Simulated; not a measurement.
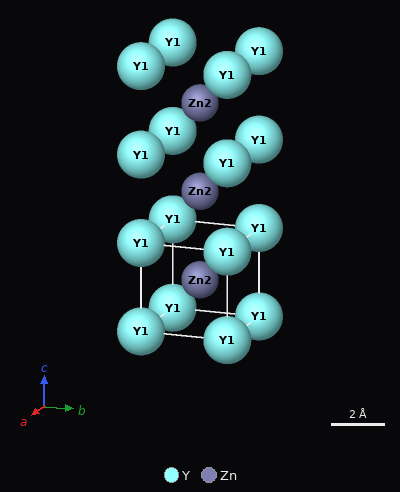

The input geometry (spheres-only view of the cell of the calculation, repeated 1 × 1 × 3, seen slightly off an axis; atoms are numbered from 1 in the order of the input).

**Single-point calculation of YZn**

System: YZn (Pm-3m, 2 atoms in the cell).
Method: DFT, PBEsol, all-electron LAPW, spin-orbit coupling.

The structure derives from an entry of the Crystallography Open Database. Figures and captions count atoms from 1; the log counts them from 0 in places.

### Input file
```yaml
crystal:
  lattice:
    - [3.52183847565, 0.0, 0.0]
    - [0.0, 3.52183847565, 0.0]
    - [0.0, 0.0, 3.52183847565]
  atoms:
    - { symbol: "Y", position: [0.0, 0.0, 0.0] }
    - { symbol: Zn, position: [0.5, 0.5, 0.5] }
kpoints:
  mp_grid: { grid: [10, 10, 10], shift: [0.5, 0.5, 0.5] }
scf:
  occupations: { method: fermi_dirac, width: 0.1 }
  lower_state_search: "off"
  convergence: { dr2_threshold: 1.0e-08 }
hamiltonian:
  xc: pbesol
  pseudopotentials: { kind: all_electron, lapw: { basis_error: 0.001 } }
magnetization:
  noncollinear: true
  spin_orbit: true
output:
  forces: true
  stress: true
  eigenvalues: true
  eigenstates:
    nscf_kmesh: { grid: [12, 12, 12] }
    de_dk: true
    e_range: [-14, 14]
checkpoint:
  write: ck
  write_wavefunctions: false
```

Machine: 1 thread of Intel Xeon (Granite Rapids), 64 GiB of memory available, shared host.

Command:
```bash
dft run input.yaml --threads 1 --pin off --max-ram 3072MiB --backend cpu --events-out ev --progress --plain --runs-dir out
```

### What the program printed
```
Warning: scf.convergence.dr2_threshold = 1e-8 eV is looser than 1e-11 eV, the default for `output.eigenstates.de_dk` on PAW and all-electron files: empty levels that such a close leaves unsettled can have slopes far off; leave scf.convergence.dr2_threshold unset, or set it to the tightest value that every SCF of the run reaches
LAPW: plane waves up to 7.003 Å⁻¹, error target 1.0e-3 eV per atom; Dirac's equation on spinors; Zn in spheres of 1.537 Å, 20 of its electrons in bands; Y in spheres of 1.513 Å, 27 of its electrons in bands (how accurate: hamiltonian.pseudopotentials.lapw.basis_error, Limitations)
Engine: dft, x86_64-unknown-linux-gnu
Pseudopotentials: kind: all_electron
Pseudopotential: Y, LAPW, valence charge 27, lapw/all_electron/dirac/gaussian/Y, Dirac's equation, gaussian nucleus
Pseudopotential: Zn, LAPW, valence charge 20, lapw/all_electron/dirac/gaussian/Zn, Dirac's equation, gaussian nucleus
Functional definition: PBEsol
  exchange = pbesol_x
  correlation = pbesol_c
non-collinear run that drives no moment, with spin-orbit: no starting moment large enough to seed its density (crystal.atoms[].spin), no starting occupations that ask for one, no magnetisation constraint and no magnetic field, so the semilocal B_xc is pinned to zero
Crystal: 2 atoms, lattice volume = 43.683 Å³
Basis set: ecut = 186.86542748534265 eV, 251 PW (Γ), exchange–correlation at level 2
Bands: 58, of which v1, the nominal top of the filled ones, is band 47 counted from 1 (46 counted from 0)
Symmetry: 48 space group operations + 48 with time reversal
Magnetic group: BNS 221.93 (UNI 1595), of the structure as read, at distance tolerance 3.5e-5 Å
k-points: 35 of 1000
Non-local potential: Y, projectors of the file, none
Non-local potential: Zn, projectors of the file, none
Initial density: superposition of atomic densities (chi_scale 0.1, normalization cell, long waves kept (reshape's long-wave potential 0.00 eV rms))
Initial wavefunctions: plane waves of lowest kinetic energy (no species holds an atomic orbital)
Functional: x = pbesol(κ = 0.804, μ = 0.12345679012345678), c = pbesol(β = 0.046)
iter 1 solved again at ethr=9.80e-5 eV; its pass at ethr=1.00e-1 eV (dr2=4.61e-2 eV) is discarded
SCF iter   1: F=—  HF=-140913.333461 eV  |F-HF|=—  |Δ(HF+E_count)|=         —  Δρ=1.17e-2  dr2=4.62e-2  dr2_m=0.00e0 (ungated)  ethr=9.80e-5  |M|=0.00e0 ∫|m|=0.00e0 μB  β_m=0.30  ⟨swp⟩=3.1  Hψ=12946  notcnv=0
preconditioner: auto → Kerker (q_TF=auto, 2.762 Å⁻¹)  [metal: Δε(μ)=0.034 eV  Ē_g=13.124 eV  σ=0.100 eV  W_gap=0.09  n_scr=18 (ndim 8)  ℏωp=25.7 eV  f_vac=0.000  D(μ)=2.27/eV (n_scr^D=18)]
spin=Noncollinear: Kerker preconditioning applied to the charge; magnetization (m_x, m_y, m_z) channels mix plain (no charge-response kernel on spin).
SCF iter   2: F=—  HF=-140913.083843 eV  |F-HF|=—  |Δ(HF+E_count)|=   2.50e-1  Δρ=8.97e-3  dr2=5.46e-2  dr2_m=0.00e0 (ungated)  ethr=9.80e-5  |M|=0.00e0 ∫|m|=0.00e0 μB  β_m=0.28  ⟨swp⟩=3.0  Hψ=6454  notcnv=0
SCF iter   3: F=—  HF=-140913.054083 eV  |F-HF|=—  |Δ(HF+E_count)|=   2.98e-2  Δρ=7.61e-3  dr2=3.82e-2  dr2_m=0.00e0 (ungated)  ethr=9.80e-5  |M|=0.00e0 ∫|m|=0.00e0 μB  β_m=0.55  ⟨swp⟩=2.0  Hψ=6050  notcnv=0
SCF iter   4: F=—  HF=-140913.040355 eV  |F-HF|=—  |Δ(HF+E_count)|=         —  Δρ=3.63e-3  dr2=1.20e-2  dr2_m=0.00e0 (ungated)  ethr=8.12e-5  |M|=0.00e0 ∫|m|=0.00e0 μB  β_m=0.77  ⟨swp⟩=2.0  Hψ=5836  notcnv=0
the basis was enlarged: its passes take 233.8 KiB over the memory plan, 1 of 1 planned eigensolver slots
iter 5 solved again at ethr=2.14e-6 eV; its pass at ethr=2.56e-5 eV (dr2=1.01e-3 eV) is discarded
SCF iter   5: F=—  HF=-140913.038824 eV  |F-HF|=—  |Δ(HF+E_count)|=   1.53e-3  Δρ=9.72e-4  dr2=1.01e-3  dr2_m=0.00e0 (ungated)  ethr=2.14e-6  |M|=0.00e0 ∫|m|=0.00e0 μB  β_m=0.89  ⟨swp⟩=2.0  Hψ=10170  notcnv=0
SCF iter   6: F=—  HF=-140913.038687 eV  |F-HF|=—  |Δ(HF+E_count)|=   1.37e-4  Δρ=2.57e-4  dr2=3.25e-5  dr2_m=0.00e0 (ungated)  ethr=2.14e-6  |M|=0.00e0 ∫|m|=0.00e0 μB  β_m=0.82  ⟨swp⟩=2.0  Hψ=6046  notcnv=0
SCF iter   7: F=—  HF=-140913.038649 eV  |F-HF|=—  |Δ(HF+E_count)|=   3.77e-5  Δρ=1.67e-4  dr2=1.27e-5  dr2_m=0.00e0 (ungated)  ethr=6.92e-8  |M|=0.00e0 ∫|m|=0.00e0 μB  β_m=0.91  ⟨swp⟩=2.0  Hψ=6046  notcnv=0
SCF iter   8: F=—  HF=-140913.038653 eV  |F-HF|=—  |Δ(HF+E_count)|=   3.42e-6  Δρ=6.33e-5  dr2=3.96e-6  dr2_m=0.00e0 (ungated)  ethr=2.70e-8  |M|=0.00e0 ∫|m|=0.00e0 μB  β_m=0.90  ⟨swp⟩=2.0  Hψ=6046  notcnv=0
SCF iter   9: F=—  HF=-140913.038651 eV  |F-HF|=—  |Δ(HF+E_count)|=   1.93e-6  Δρ=1.86e-5  dr2=2.41e-7  dr2_m=0.00e0 (ungated)  ethr=8.42e-9  |M|=0.00e0 ∫|m|=0.00e0 μB  β_m=0.84  ⟨swp⟩=2.0  Hψ=6046  notcnv=0
SCF iter  10: F=—  HF=-140913.038650 eV  |F-HF|=—  |Δ(HF+E_count)|=   5.82e-7  Δρ=6.13e-6  dr2=2.32e-8  dr2_m=0.00e0 (ungated)  ethr=5.12e-10  |M|=0.00e0 ∫|m|=0.00e0 μB  β_m=0.92  ⟨swp⟩=2.0  Hψ=6046  notcnv=0
SCF iter  11: F=-140913.038650 eV  HF=-140913.038650 eV  |F-HF|=2.33e-9  |Δ(HF+E_count)|=  2.91e-11  Δρ=3.12e-6  dr2=6.22e-9  dr2_m=0.00e0 (ungated)  ethr=4.94e-11  |M|=0.00e0 ∫|m|=0.00e0 μB  ⟨swp⟩=2.0  Hψ=6046  notcnv=0
SCF 1 converged in 11 iterations: F = -140913.038650 eV  dr2 = 6.22e-9
```

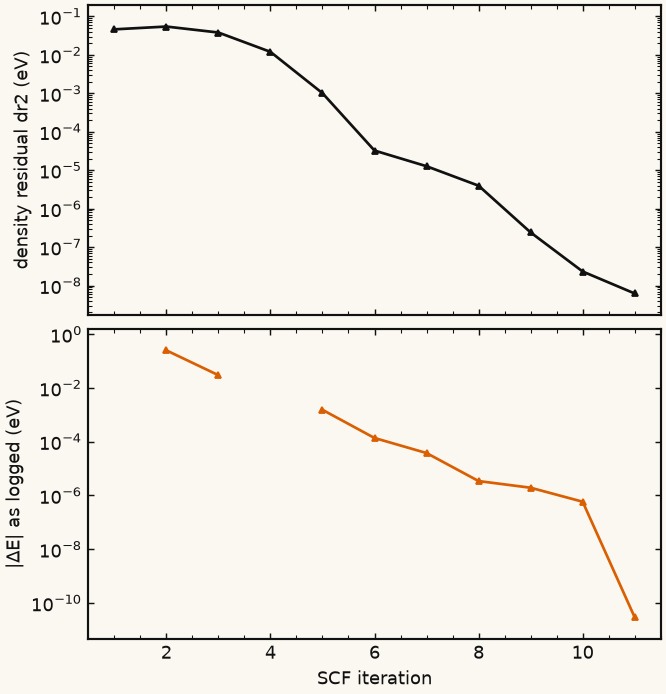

Convergence of the self-consistent field: density residual dr2 and size of the energy change against the SCF iteration. The residual falls almost steadily, with no more than small rises.

```
NSCF: frozen V_eff on 84 k-points
SCF converged after 11 iterations
Magnetization: |M| = 0.0000 μB,  M = (+0.0000, +0.0000, +0.0000) μB
Absolute magnetization: 0.0000 μB (∫|m|)
  site 0: m = (+0.0000, +0.0000, +0.0000) μB, |m| = 0.0000 μB  (R = 1.51 Å)
  site 1: m = (+0.0000, +0.0000, +0.0000) μB, |m| = 0.0000 μB  (R = 1.54 Å)
Free energy (F): -140913.038650 eV
Harris-Foulkes:  -140913.038650 eV  (|F-HF|=2.33e-9)
Internal energy: -140912.970097 eV  (E = F + TS)
E sigma→0 (E₀):  -140913.004374 eV
Entropy (-TS):   -0.068553 eV (-34.276 meV/atom)
Fermi energy:    12.856949 eV
--- Per-component energies (eV) ---
  E_band       = -3567.674425
  E_kinetic    = 144724.064013
  E_xc         = -4842.923794
  E_electrostatic = -280794.110316  (all electrons and nuclei)
  E_smearing   = -0.068553  (= −TS)
  E_closure    = 0.000000  (closes the sum)
  E_atoms      = -140905.736845  (free atoms, spherical and without spin; not in F)
  Σ components = -140913.038650   (vs F -140913.038650, Δ=0.00e0)
  Basis errors (estimates in eV, not in F): energy 2.2e-4 per atom: plane waves 1.9e-4 (9.8e-5 summed), levels above the bands 2.5e-26, relativity 1.6e-8, radial functions 3.6e-5, core shells 2.3e-7; eigenvalues (radial functions only) 2.5e-6; not estimated: angular momenta, meshes, grids; target (lapw.basis_error) 1.0e-3; muffin-tin radii Zn 1.537 Å, Y 1.513 Å
--- Forces (eV/Å), atoms counted from 1 ---
  atom   1  Y      0.00000000     0.00000000     0.00000000
  atom   2  Zn    -0.00000000    -0.00000000    -0.00000000
  max |Σ_I F_I| component: 5.00e-30 eV/Å
--- Stress (GPa, compression-positive) ---
       -0.071980       0.000000       0.000000
        0.000000      -0.071980       0.000000
        0.000000       0.000000      -0.071980
  P = ⅓ Tr σ = -0.0720 GPa (-0.720 kbar)
--- Band table (eV; the first three rows and the last of 35) ---
  k-point 0: bands = ["-275.9235", "-275.9235", "-263.9319", "-263.9319", "-263.9319", "-263.9319", "-133.8846", "-133.8846", "-133.8846", "-133.8846", "-131.7401", "-131.7401", "-131.7401", "-131.7401", "-131.7390", "-131.7390", "-112.7774", "-112.7774", "-69.1726", "-69.1726", "-66.0997", "-66.0997", "-66.0997", "-66.0997", "-29.5950", "-29.5950", "-10.4842", "-10.4842", "-9.0259", "-9.0259", "-9.0240", "-9.0240", "5.6609", "5.6609", "5.6618", "5.6618", "5.8071", "5.8071", "6.0263", "6.0263", "6.0287", "6.0287", "6.1273", "6.1273", "12.8132", "12.8132", "12.8175", "12.8175", "16.3582", "16.3582", "16.8989", "16.8989", "16.9150", "16.9150", "18.0371", "18.0371", "18.1590", "18.1590"]
  k-point 1: bands = ["-275.9235", "-275.9235", "-263.9319", "-263.9319", "-263.9319", "-263.9319", "-133.8846", "-133.8846", "-133.8846", "-133.8846", "-131.7401", "-131.7401", "-131.7401", "-131.7401", "-131.7390", "-131.7390", "-112.7774", "-112.7774", "-69.1727", "-69.1727", "-66.0997", "-66.0997", "-66.0997", "-66.0997", "-29.5897", "-29.5897", "-10.5032", "-10.5032", "-9.0751", "-9.0751", "-9.0180", "-9.0180", "5.6696", "5.6696", "5.6834", "5.6834", "6.0182", "6.0182", "6.0333", "6.0333", "6.0975", "6.0975", "6.1546", "6.1546", "12.7120", "12.7120", "12.8901", "12.8901", "15.5689", "15.5689", "15.9379", "15.9379", "16.9967", "16.9967", "17.4966", "17.4966", "19.1888", "19.1888"]
  k-point 2: bands = ["-275.9235", "-275.9235", "-263.9319", "-263.9319", "-263.9319", "-263.9319", "-133.8846", "-133.8846", "-133.8846", "-133.8846", "-131.7401", "-131.7401", "-131.7401", "-131.7401", "-131.7390", "-131.7390", "-112.7774", "-112.7774", "-69.1727", "-69.1727", "-66.0998", "-66.0998", "-66.0997", "-66.0997", "-29.5811", "-29.5811", "-10.5374", "-10.5374", "-9.1501", "-9.1501", "-9.0069", "-9.0069", "5.6827", "5.6827", "5.7127", "5.7127", "6.0359", "6.0359", "6.0505", "6.0505", "6.1172", "6.1172", "6.7016", "6.7016", "12.1141", "12.1141", "13.0225", "13.0225", "15.0104", "15.0104", "15.1348", "15.1348", "17.0065", "17.0065", "17.2831", "17.2831", "20.2430", "20.2430"]
  k-point 34: bands = ["-275.9235", "-275.9235", "-263.9319", "-263.9319", "-263.9319", "-263.9319", "-133.8846", "-133.8846", "-133.8846", "-133.8846", "-131.7401", "-131.7401", "-131.7401", "-131.7401", "-131.7390", "-131.7390", "-112.7774", "-112.7774", "-69.1729", "-69.1729", "-66.1000", "-66.1000", "-66.1000", "-66.1000", "-29.5142", "-29.5142", "-10.7253", "-10.7253", "-9.3121", "-9.3121", "-9.3112", "-9.3112", "5.7361", "5.7361", "5.7429", "5.7429", "6.0144", "6.0144", "6.2074", "6.2074", "6.2074", "6.2074", "10.4718", "10.4718", "10.9564", "10.9564", "10.9847", "10.9847", "13.0469", "13.0469", "17.4648", "17.4648", "17.6697", "17.6697", "17.7959", "17.7959", "19.5061", "19.5061"]
--- Fermi surface from the table of eigenstates, both spin states counted (twice the sheets' area in a run without spin) ---
  How far the three rows differ hints at the mesh's error and does not bound it.
  reading                E - E_F (eV)   area (Å⁻²)  resistivity times mean free path along x, y, z (Ω·m²), under one mean free path over the surface
  by tetrahedra                0.0076       28.716  1.0646e-15  1.0646e-15  1.0646e-15
  by the states' slopes       -0.0067       23.009  1.3287e-15  1.3287e-15  1.3287e-15
  on every second point        0.0071       25.227  1.2119e-15  1.2119e-15  1.2119e-15
```

### Key numbers

```tsv
quantity	value
outcome	converged
space group (tolerance 0.01 Å)	Pm-3m (221)
electrons in bands (core shells apart)	47
free energy	−140913.0387 eV
Fermi energy	12.857 eV
net moment of the cell	0.00 μB
integrated absolute moment	0.00 μB
pressure	−0.07 GPa
largest force (length of the vector)	under 0.001 eV/Å
wall time	72 s
peak memory	0.51 GiB
```

### Notes

Settings chosen away from the usual ones: scf.lower_state_search = "off", kpoints.mp_grid.shift = [0.5, 0.5, 0.5], scf.convergence.dr2_threshold = 1e-08.
